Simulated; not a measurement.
# The band structure of ZrO₂ by PBEsol and r²SCAN

ZrO₂ in the tetragonal space group I4₁/amd, with a = 3.998 Å and c = 10.654 Å. The same cell and path were run with PBEsol and r²SCAN. Each set has its zero at its own valence-band top.

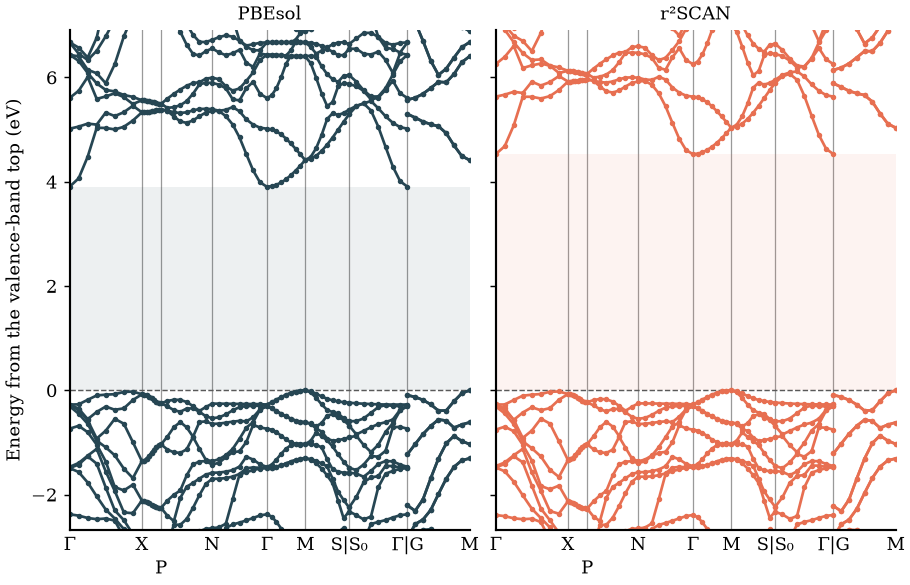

| functional | gap on the path (eV) | smallest vertical gap (eV) | valence top | conduction bottom |
| --- | --- | --- | --- | --- |
| PBEsol | 3.90 | 4.12 | M | Γ |
| r²SCAN | 4.53 | 4.74 | M | Γ |

r²SCAN gives the widest gap on this path, 4.53 eV, and PBEsol the narrowest, 3.90 eV: 0.63 eV apart. Both band edges stay at the same points. This is not the usual form of ZrO₂, which has the space group P2₁/c.

Unless a measurement is named, the values are calculated.

Wall times of the underlying runs (SCF, dense-mesh levels and bands, from a saved state, ZrO2, 6 atoms, k-mesh 8×8×8, cutoff 600 eV, dense mesh 12×12×12), all on 4 threads of Intel Xeon Platinum 8259CL at 2.50GHz (Skylake/Cascade Lake), shared host:

| level | wall time |
| --- | --- |
| PBEsol | 14 s |
| r2SCAN | 16 s |

Each time is that of one step. Some steps read the files of earlier runs, which need not all be listed here.
